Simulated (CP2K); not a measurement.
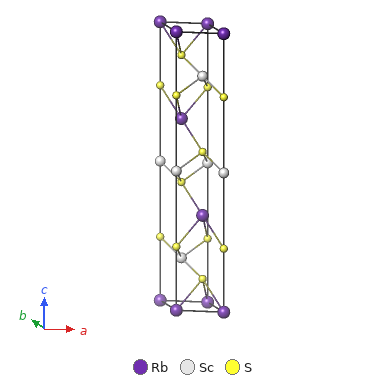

System: RbScS₂, space group R-3m (No. 166). The picture shows the conventional cell.

The given structure:
```xyz
4
Lattice="7.8691 0.0000 0.0000 6.9370 3.7148 0.0000 6.9370 1.7405 3.2818" Properties=species:S:1:pos:R:3 pbc="T T T"
Rb    0.0000    0.0000    0.0000
Sc   10.8716    2.7276    1.6409
S    16.7833    4.2108    2.5332
S     4.9598    1.2444    0.7486
```

Computed with CP2K 2026.2: DFT in Gaussian orbitals with a plane-wave density, no spin polarisation; energies at scaled volumes of the given cell, shape and fractions fixed, counted from the fit's minimum, third-order Birch-Murnaghan fit. Level: PBE.

k mesh 8×8×8; occupations Fermi–Dirac; smearing width 0.05 eV; potentials GTH PBE with UZH TZVP basis; density cutoff 6123 eV; program settings ngrids 4, basis sets Rb TZVP-MOLOPT-PBE-GTH-q9, basis sets Sc TZVP-MOLOPT-PBE-GTH-q11, basis sets S TZVP-MOLOPT-PBE-GTH-q6, cutoff ry 450 Ry.

What does the calculation give for the energy and pressure against volume? The volume takes the values 22.54, 23.02, 23.50, 23.98, 24.46, 24.94, 25.42 Å³/atom.

A third-order Birch–Murnaghan fit gives V0 = 24.63 Å³/atom, B0 = 55.7 GPa and B′ = 4.4. The energy is 35.93 meV/atom at volume 22.54 Å³/atom and 4.21 meV/atom at 25.42 Å³/atom; the lowest computed point is at volume 24.46 Å³/atom (0.19 meV/atom), in a single well. The pressure falls from 5.97 GPa at volume 22.54 Å³/atom to −1.66 GPa at 25.42 Å³/atom, and changes sign near 24.64 Å³/atom.

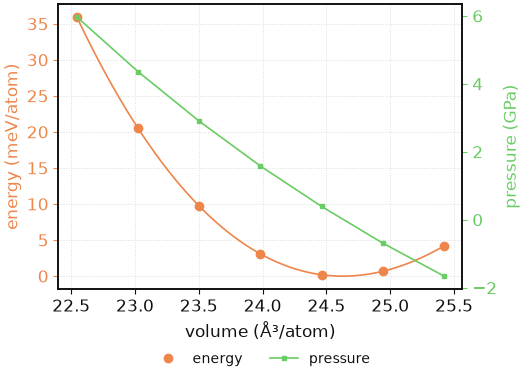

Caveats: shape and atomic fractions are frozen while scaling, which makes layered, chain and framework solids too stiff.

Timing: the PBE equation of state behind this (4 atoms in its input) took 51 min (wall time) on one thread of Arm Neoverse N1. The host was shared with other jobs.
